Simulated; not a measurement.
# Th_Si (0) in a 48-atom cell of ThSiO4 (I4_1/amd), part 2 of 2

One charge state (0) of a antisite in ThSiO4 (I4_1/amd), run in a cell of 48 host atoms with 1 Si taken out and 1 Th put in.

Plane-wave PAW DFT, PBEsol; relaxation and single points of a defect supercell.

So far: The structure; Relaxing the atoms, PBEsol.

## 3. Levels and charges at this geometry

Level of this step: plane-wave PAW DFT, PBEsol; single point of a neutral defect supercell on the structure relaxed with PBEsol.

The relaxed structure is kept and the sampling changed to a 2×2×2 shifted mesh. This run also reports how far each state near the gap is spread.

The sampling is now a 2×2×2 shifted mesh.

The input, q0.point/input.yaml:

```yaml
crystal:
  checkpoint: "../q0.relax.run"
  host: checkpoint
basis:
  ecutwfc: 420
  xc_grid: 2
hamiltonian:
  xc: pbesol
kpoints:
  mp_grid: { grid: [2, 2, 2], shift: [0.5, 0.5, 0.5] }
scf:
  occupations: { method: fermi_dirac, width: 0.01 }
  max_iter: 80
output:
  forces: true
  eigenvalues: true
  charged_corrections:
    epsilon: [3.7, 3.7, 3.93]
    static_epsilon: [13.47, 13.47, 11.97]
    defect_position: [0.5, 0.5, 0.5]
  eigenstates: { localisation: true }
  populations: true
  band_densities: [{ bands: [v1, v1] }, { bands: [c1, c1] }]
  write_density: true
  write_potential: true
  volumetric_format: npy
checkpoint:
  read: "../q0.relax.run"
  write: "../q0.point.run"
  compress: false
  write_wavefunctions: false
  write_every: 100000
```

Command:

```sh
dft run input.yaml --threads 4 --pin off --max-ram 7536MiB --backend cpu --events-out ev --progress --plain --runs-dir out
```

Numbers of over 12 decimals in the logs are rounded to 6 here.

The log of the run:

```text
[...]
crystal.checkpoint: the structure is that of <dir>, a `relax` run, at its step 13: its result, under pbesol at a charge of 0 e; 48 atoms read, 0 with a starting moment; crystal.structure_sha256 for this input is
Th: projections on atomic orbitals take those of the free atom [Xe 4f14 5d10] 5f0 6s2 6p6 6d2 7s2, of charge +0.00 (hamiltonian.pseudopotentials.projection_atoms); [...]
[...]
Crystal: 48 atoms, lattice volume = 640.664 Å³
Basis set: ecut = 420 eV, 12505 PW (Γ), exchange–correlation on 128×128×144 points (8 copies of the dense FFT grid, shifted against one another)
Bands: 212, of which v1, the nominal top of the filled ones, is band 164 counted from 1 (163 counted from 0)
Symmetry: 1 space group operations
[...]
k-points: 4 of 8 (time reversal used)
[...]
SCF iter   6: F=-139883.626671 eV  HF=-139883.626671 eV  |F-HF|=2.52e-8  |Δ(HF+E_count)|=   2.15e-7  Δρ=3.38e-6  dr2=7.96e-8  ethr=3.05e-11  ⟨swp⟩=12.0  Hψ=6365  notcnv=0
SCF 1 converged in 6 iterations: F = -139883.626671 eV  dr2 = 7.96e-8
[...]
SCF converged after 6 iterations
Free energy (F): -139883.626671 eV
[...]
Internal energy: -139883.626671 eV  (E = F + TS)
E sigma→0 (E₀):  -139883.626671 eV
Fermi energy:    10.907998 eV
[...]
--- Forces (eV/Å), atoms counted from 1 ---
  atom   1  Th    -0.01207393    -0.01258375    -0.00200496
  atom   2  Th    -0.00742457    -0.02739418     0.05086994
  [... 1 atom left out ...]
  atom   4  Th    -0.02662254    -0.00988585    -0.05199453
  [... 6 atoms left out ...]
  atom  11  Th    -0.02929356    -0.03046606    -0.00020408
  [... 6 atoms left out ...]
  atom  18  O      0.04605999     0.00288775    -0.01179083
  [... 8 atoms left out ...]
  atom  27  O     -0.00835095     0.05009635     0.04911583
  [... 3 atoms left out ...]
  atom  31  O     -0.01386587    -0.00448135     0.01441098
  [... 2 atoms left out ...]
  atom  34  O     -0.00478895    -0.01206499    -0.01185106
  [... 3 atoms left out ...]
  atom  38  O      0.05106041    -0.00699638    -0.05009592
  [... 2 atoms left out ...]
  atom  41  O     -0.02158613     0.01195356    -0.01889688
  [... 5 atoms left out ...]
  atom  47  O      0.00179158     0.04253327     0.01118650
  [... 1 atom left out ...]
  max |Σ_I F_I| component: 7.86e-5 eV/Å
--- Band table (eV) ---
[...]
[... further k-points left out ...]
--- Löwdin populations: 48 sites ---
  site symbol       q [e]
     0     Th     10.7970
     1     Th     10.9007
  [... 1 atom left out ...]
     3     Th     10.9006
  [... 6 atoms left out ...]
    10     Th     10.9961
  [... 6 atoms left out ...]
    17      O      6.4316
  [... 8 atoms left out ...]
    26      O      6.6466
  [... 3 atoms left out ...]
    30      O      6.3511
  [... 2 atoms left out ...]
    33      O      6.3513
  [... 3 atoms left out ...]
    37      O      6.6468
  [... 2 atoms left out ...]
    40      O      6.6041
  [... 5 atoms left out ...]
    46      O      6.4312
  [... 1 atom left out ...]
  spilling = 0.006726 (of n_electrons = 328.000000)
--- Band densities, each state counted as filled ---
  window                                       electrons  max residual (eV)  cut levels
  bands: [v1, v1]                               2.000000             1.1e-9           0
  bands: [c1, c1]                               2.000000             1.4e-4           0
```

Wall time 47 s (4 threads of Arm Neoverse V1, shared host); peak memory 2.7 GiB; 3 min of CPU time.

Reading the cycles: dr2 is the Hartree energy of the density residual (eV), the measure of convergence; HF is the Harris–Foulkes estimate of the energy, which meets the free energy F at convergence.

Under PBEsol at a 2×2×2 shifted mesh the largest force component on this structure is 0.06 eV/Å.

From eigenstates.tsv, first k-point; energies on the run's zero. The participation number counts the atoms that a state is spread over, of 48; bands count from 0.

```csv
spin,band,energy (eV),occupation,participation,largest share on,share
both,158,7.982,2.00,27.4,O46,0.06
both,159,8.029,2.00,24.6,O44,0.09
both,160,8.066,2.00,27.4,O18,0.08
both,161,8.099,2.00,15.9,O40,0.14
both,162,8.202,2.00,18.8,O18,0.11
both,163,8.478,2.00,8.0,O34,0.22
both,164,13.308,0.00,9.9,Th2,0.21
both,165,13.343,0.00,9.2,Th11,0.21
both,166,13.378,0.00,19.7,Th4,0.10
both,167,13.526,0.00,15.1,Th3,0.13
both,168,13.554,0.00,13.7,Th3,0.17
```

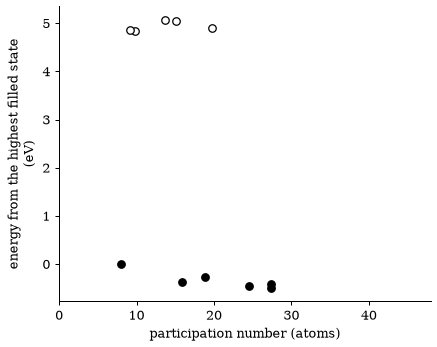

States next to the filling edge at the first k-point: energy against spread. Filled marks are occupied, open marks empty.

Under PBEsol at the first k-point of a 2×2×2 shifted mesh, the highest filled state is spread over 8 of 48 atoms, and the lowest empty one, 4.83 eV above it, is spread over 10 of 48 atoms.

Valence electrons by atom (Löwdin), nearest atoms first, with the excess over far atoms of the same element, which can also hold differences between inequivalent host sites (the log counts sites from 0):

| atom | distance from the centre (Å) | electrons | excess |
| --- | --- | --- | --- |
| Th11 | 0.67 | 10.996 | 0.151 |
| O47 | 1.83 | 6.431 | -0.207 |
| O18 | 1.84 | 6.432 | -0.207 |
| O34 | 2.23 | 6.351 | -0.287 |
| O31 | 2.24 | 6.351 | -0.288 |
| Th2 | 3.30 | 10.901 | 0.055 |
| Th4 | 3.32 | 10.901 | 0.055 |
| O38 | 3.37 | 6.647 | 0.008 |

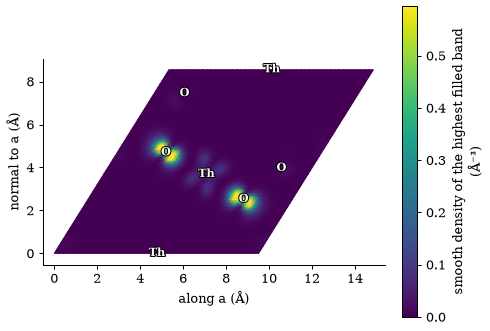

Smooth density of the highest filled band in the ac plane at fractional y = 0.500, through the centre, with atoms of Th and O within 0.45 Å of it.

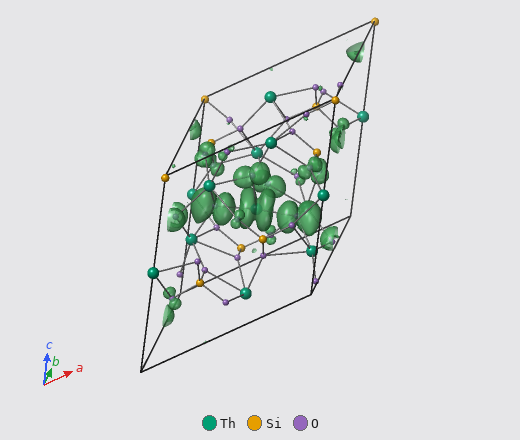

Surface of smooth density of the highest filled band = 0.016 Å⁻³, which holds about 70 % of the integral of its size. Bonds to atoms that aren't drawn are left out.

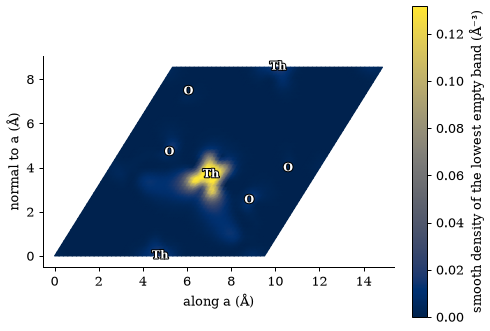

Smooth density of the lowest empty band in the ac plane at fractional y = 0.500, through the centre, with atoms of Th and O within 0.45 Å of it.

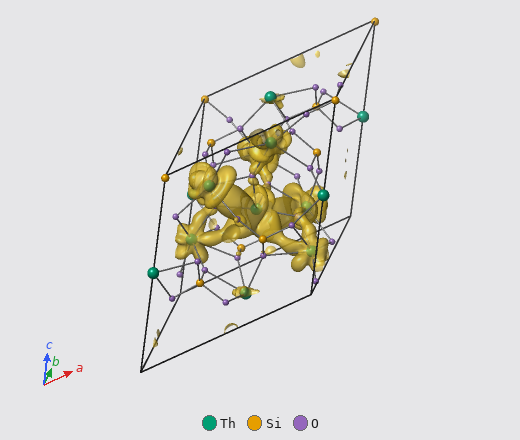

Surface of smooth density of the lowest empty band = 0.011 Å⁻³, which holds about 70 % of the integral of its size. Bonds to atoms that aren't drawn are left out.

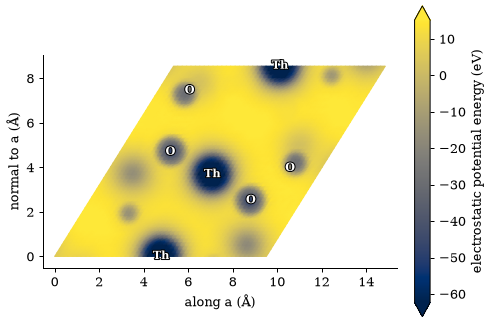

Electrostatic potential energy in the ac plane at fractional y = 0.500, through the centre, with atoms of Th and O within 0.45 Å of it. With pseudopotentials it is smooth inside the atoms' cores, unlike the true potential.

## 4. One more run at this charge

The first relaxation is repeated from another random start, with a change in its input.

The input, q0.try0/input.yaml:

```yaml
crystal:
  lattice:
    - [0.0, 7.12975487, 6.30160584]
    - [7.12975487, 0.0, 6.30160584]
    - [7.12975487, 7.12975487, 0.0]
  atoms:
    - { symbol: Th, position: [0.0, 0.0, 0.5] }
    - { symbol: Th, position: [0.25, 0.25, 0.75] }
[... 1 atom line left out ...]
    - { symbol: Th, position: [0.75, 0.75, 0.25] }
[... 6 atom lines left out ...]
    - { symbol: Th, position: [0.5, 0.5, 0.5] }
[... 6 atom lines left out ...]
    - { symbol: O, position: [0.49484005, 0.67207044, 0.50515995] }
[... 5 atom lines left out ...]
    - { symbol: O, position: [0.86984005, 0.54707044, 0.45292956] }
[... 2 atom lines left out ...]
    - { symbol: O, position: [0.54707044, 0.86984005, 0.13015995] }
    - { symbol: O, position: [0.79707044, 0.11984005, 0.38015995] }
[... 2 atom lines left out ...]
    - { symbol: O, position: [0.67207044, 0.49484005, 0.32792956] }
[... 2 atom lines left out ...]
    - { symbol: O, position: [0.32792956, 0.50515995, 0.49484005] }
[... 3 atom lines left out ...]
    - { symbol: O, position: [0.45292956, 0.13015995, 0.54707044] }
[... 2 atom lines left out ...]
    - { symbol: O, position: [0.13015995, 0.45292956, 0.86984005] }
[... 5 atom lines left out ...]
    - { symbol: O, position: [0.50515995, 0.32792956, 0.67207044] }
    - { symbol: O, position: [0.75515995, 0.57792956, 0.92207044] }
  host:
    repeats: [1, 1, 1]
    atoms:
      - { symbol: Th, position: [0.0, 0.0, 0.5] }
      - { symbol: Th, position: [0.25, 0.25, 0.75] }
      # ... 46 more atoms of the perfect host
basis:
  ecutwfc: 420
  xc_grid: 2
hamiltonian:
  xc: pbesol
kpoints:
  mp_grid: { grid: [1, 1, 1] }
scf:
  occupations: { method: fermi_dirac, width: 0.01 }
  max_iter: 80
output:
  forces: true
  charged_corrections:
    epsilon: [3.7, 3.7, 3.93]
    static_epsilon: [13.47, 13.47, 11.97]
    defect_position: [0.5, 0.5, 0.5]
relax:
  f_tol: 0.02
  max_steps: 40
  random_displacement: { amplitude: 0.08, seed: 6591 }
magnetization:
  spin_polarized: true
  initial_magnetization: 2
```

The log of the run:

```text
[...]
Warning: where an SCF of this run starts from atoms to list the orders of its open shells, Th (sites 0, 1, 2, 3, 4, 5, 6, 7, 10, from 0) starts with 0.37 μB on its 5f shell, in the place of the 0.04 μB that the deck gives it: an open f shell starts with all [...]
[...]
Crystal: 48 atoms, lattice volume = 640.664 Å³
Basis set: ecut = 420 eV, 12505 PW (Γ), exchange–correlation on 128×128×144 points (8 copies of the dense FFT grid, shifted against one another)
Bands: 213, of which v1, the nominal top of the filled ones, is band 164 counted from 1 (163 counted from 0)
Symmetry: 1 space group operations
k-points: 1
[...]
Starting moments: Σ|m| = 2 μB on 48 of 48 sites
[...]
SCF iter   1: F=—  HF=-139693.340663 eV  |F-HF|=—  |Δ(HF+E_count)|=         —  Δρ=4.26e-2 (↑3.73e-2 ↓4.26e-2)  dr2=8.05e1  dr2_m=4.17e-1  M=2.000 μB ∫|m|=2.039 μB  β_m=0.30  ethr=3.10e-3  ⟨swp⟩=5.0  Hψ=1605  notcnv=0  defer=63
[...]
spin=Collinear: Resta preconditioning applied to the charge; magnetization (m = ρ↑ − ρ↓) channel mixes plain (no charge-response kernel on spin).
SCF iter   2: F=—  HF=-139772.921267 eV  |F-HF|=—  |Δ(HF+E_count)|=         —  Δρ=2.93e-2 (↑2.35e-2 ↓2.93e-2)  dr2=3.24e1  dr2_m=3.51e-1  M=0.000 μB ∫|m|=0.201 μB  β_m=0.30  ethr=3.10e-3  ⟨swp⟩=3.0  Hψ=824  notcnv=0  defer=86
[...]
SCF iter  20: F=-139857.530027 eV  HF=-139857.530027 eV  |F-HF|=1.32e-7  |Δ(HF+E_count)|=   2.72e-6  Δρ=6.42e-6 (↑6.42e-6 ↓6.38e-6)  dr2=1.37e-6  dr2_m=1.15e-10  M=0.000 μB ∫|m|=0.000 μB  ethr=2.31e-9  ⟨swp⟩=2.0  Hψ=1478  notcnv=0
WARN: the starting moments were not kept: the SCF closed with an absolute magnetisation of 2.5e-5 μB, where they sum to 2 μB in size (48 sites). That is at most 0.1 of that sum. [...]
SCF 1 converged in 20 iterations: F = -139857.530027 eV  dr2 = 1.37e-6
[...]
relax step   1: F+E_penalty+E_count = -139857.53002667 eV  Δ(F+E_penalty+E_count) = +0.000e0 eV  max|allowed force component| = 3.539e1 eV/Å  Δτ_max = 0.0000 Å  (20 SCF iters, dr2 threshold 1.00e-5 eV, accepted)
[...]
relax step   2: F+E_penalty+E_count = -139872.93186668 eV  Δ(F+E_penalty+E_count) = -1.540e1 eV  max|allowed force component| = 1.336e1 eV/Å  Δτ_max = 0.1948 Å  (7 SCF iters, dr2 threshold 1.00e-4 eV, accepted)
[...]
relax step   5: F+E_penalty+E_count = -139883.26205580 eV  Δ(F+E_penalty+E_count) = -2.339e-1 eV  max|allowed force component| = 2.305e-1 eV/Å  Δτ_max = 0.2000 Å  (7 SCF iters, dr2 threshold 3.49e-5 eV, accepted)
[...]
relax step  10: F+E_penalty+E_count = -139883.53762887 eV  Δ(F+E_penalty+E_count) = -4.219e-2 eV  max|allowed force component| = 5.130e-2 eV/Å  Δτ_max = 0.0970 Å  (9 SCF iters, accepted)
[...]
relax step  11: F+E_penalty+E_count = -139883.54013223 eV  Δ(F+E_penalty+E_count) = -2.503e-3 eV  max|allowed force component| = 9.908e-3 eV/Å  Δτ_max = 0.0310 Å  (8 SCF iters, accepted)
NSCF: frozen V_eff on 1 k-points
[...]
SCF converged after 8 iterations
Magnetization: 0.0000 μB (164.0000 up, 164.0000 down)
Absolute magnetization: 0.0000 μB (∫|ρ↑−ρ↓|, with the PAW one-centre terms)
[...]
Per-site moments (μB) at R_I (Å): [(-4.46704239098088e-10, 0.959001), (-3.232697351673878e-10, 0.952553), (-2.678168840504749e-10, 0.967291), [... 45 left out ...]
Free energy (F): -139883.540132 eV
[...]
Internal energy: -139883.540132 eV  (E = F + TS)
E sigma→0 (E₀):  -139883.540132 eV
Fermi energy:    10.875662 eV
[...]
--- Forces (eV/Å), atoms counted from 1 ---
  atom   1  Th     0.00904023    -0.00701218     0.00049118
  atom   2  Th    -0.00112944     0.00362300    -0.00270634
  [... 1 atom left out ...]
  atom   4  Th    -0.00167084     0.00467921     0.00202497
  [... 6 atoms left out ...]
  atom  11  Th     0.00426524    -0.00122343     0.00035604
  [... 6 atoms left out ...]
  atom  18  O      0.00243293    -0.00397480    -0.00378895
  [... 8 atoms left out ...]
  atom  27  O      0.00064658     0.00009056    -0.00221972
  [... 3 atoms left out ...]
  atom  31  O      0.00031475    -0.00328749     0.00046069
  [... 2 atoms left out ...]
  atom  34  O      0.00071954    -0.00439426     0.00506861
  [... 3 atoms left out ...]
  atom  38  O     -0.00326554    -0.00082630    -0.00388341
  [... 2 atoms left out ...]
  atom  41  O      0.00034344     0.00084084     0.00335339
  [... 5 atoms left out ...]
  atom  47  O      0.00233530     0.00275316    -0.00019706
  [... 1 atom left out ...]
  max |Σ_I F_I| component: 6.42e-5 eV/Å
--- Band table (eV) ---
[...]
--- The result so far, ahead of a search for a lower minimum behind the relaxation; the run's own can be another ---
--- Relaxed structure (11 steps of the walk, 10 accepted, 0 SCFs on fresh bases) ---
  F+E_penalty+E_count = -139883.54013223 eV   max|allowed force component| = 9.908e-3 eV/Å
  atoms:
    - { symbol: Th, position: [0.003824, -0.003815, 0.500277] }
    - { symbol: Th, position: [0.235864, 0.238757, 0.763212] }
    [... 1 atom left out ...]
    - { symbol: Th, position: [0.761333, 0.764186, 0.236707] }
[...]
- { symbol: Th, position: [0.434401, 0.565874, 0.499606] }
[...]
- { symbol: O, position: [0.550700, 0.703364, 0.507214] }
[...]
- { symbol: O, position: [0.542446, 0.858474, 0.142955] }
[...]
- { symbol: O, position: [0.689868, 0.523658, 0.301507] }
[...]
- { symbol: O, position: [0.296342, 0.449299, 0.493050] }
    [... 3 atoms left out ...]
    - { symbol: O, position: [0.465700, 0.126965, 0.555857] }
    [... 2 atoms left out ...]
    - { symbol: O, position: [0.141571, 0.457169, 0.857648] }
    [... 5 atoms left out ...]
    - { symbol: O, position: [0.476197, 0.310607, 0.698343] }
    [... 49 atoms left out ...]
```

The job ended after 2.4 min (4 threads; peak memory 1.2 GiB).

The change under test: free moment. Keys that steer the run, such as step limits, occupations and the start, can differ too, as the input shows.

Step by step:

```
step  energy less that of the first step (eV)  largest force component (eV/Å)
   1                                   0.0000                         35.3854
   2                                 -15.4018                         13.3620
   3                                 -23.6919                          3.5972
   4                                 -25.4982                          0.7477
   5                                 -25.7320                          0.2305
   6                                 -25.8256                          0.1260
   7                                 -25.8359                          0.5592
   8                                 -25.9654                          0.2474
   9                                 -25.9374                          0.6084
  10                                 -26.0076                          0.0513
  11                                 -26.0101                          0.0099
```

Relaxation step 9 was tried and not accepted.

The atoms that moved most (Å, from the sites as typed, ahead of the random displacement, the mean shift of all atoms taken out):

```
atom      dx      dy      dz  length
 O34  -0.408  -0.243  -0.551   0.727
 O18   0.241   0.408   0.549   0.725
Th11   0.470  -0.476   0.002   0.668
 O21  -0.350   0.078   0.142   0.386
 O37  -0.076   0.345  -0.142   0.381
 O31   0.020  -0.066   0.294   0.302
 O47   0.067  -0.024  -0.292   0.300
 Th5  -0.082  -0.106  -0.188   0.230
```

With the change (free moment) the relaxation ends 0.000 eV above the first, level with it.

The relaxation ends 542 meV an atom lower than the displaced start, with a largest force component of 0.0099 eV/Å. No moment survives the cycle: this start ends non-magnetic.

## 5. Results

| Quantity | Value |
| --- | --- |
| charge | 0 |
| total moment | none, the run has no spin polarisation |
| energy gained in the first finished relaxation of this state as set up | 26.93 eV, from the randomly displaced start |
| largest displacement from the ideal sites | 0.73 Å |
| neighbours of Th11 | O 2.10, O 2.10, O 2.22, O 2.22, O 2.86, O 2.86 Å |
| move of Th11 off its site | 0.67 Å |
| highest filled state at the first k-point | spread over 8 of 48 atoms |
| lowest empty state at the first k-point | 4.83 eV above it, spread over 10 of 48 atoms |

What this shows: At charge 0 the cell relaxes by 26.93 eV from its start (a figure that depends in part on that start) in its first finished relaxation; after the last one (PBEsol) atoms stand up to 0.73 Å from the ideal sites; at the first k-point the highest filled state is spread over 8 of 48 atoms and the lowest empty one lies 4.83 eV above it. The energy fell by 26.927 eV from the randomly displaced start; against the sites as typed, O31 ends farthest off, by 0.73 Å, once the mean shift is taken out. Th11 ends 0.67 Å from where it was put, so the defect's name tells the start alone. Atoms in the farther half of the cell moved by 0.11 Å (median): the host may distort by itself, the coarse k-points may move its atoms, or the cell is too small for the defect's strain, so these moves and energies may not be those of an isolated defect. With the change (free moment) the relaxation ends 0.000 eV above the first, level with it. Keep in mind: PBEsol makes the gap too small and tends to spread out bound carriers; spin–orbit coupling, which can matter with heavy atoms, is left out.

[Logs are printed without paths, hosts, clocks, repeated set-up lines and the standing remarks that a program may print on its own settings, such as how far it seeks lower states.]

[Hosts, paths, dates, database ids (printed as entryN), source tags and the programs' standing remarks are cut or masked in the printed files.]

[A defect's name tells the site on which it was built; relaxed atoms can leave that site.]

[For some hosts the program warned that the k-mesh of the response run may be too coarse for force constants and the static dielectric constant; such warnings are not shown here.]
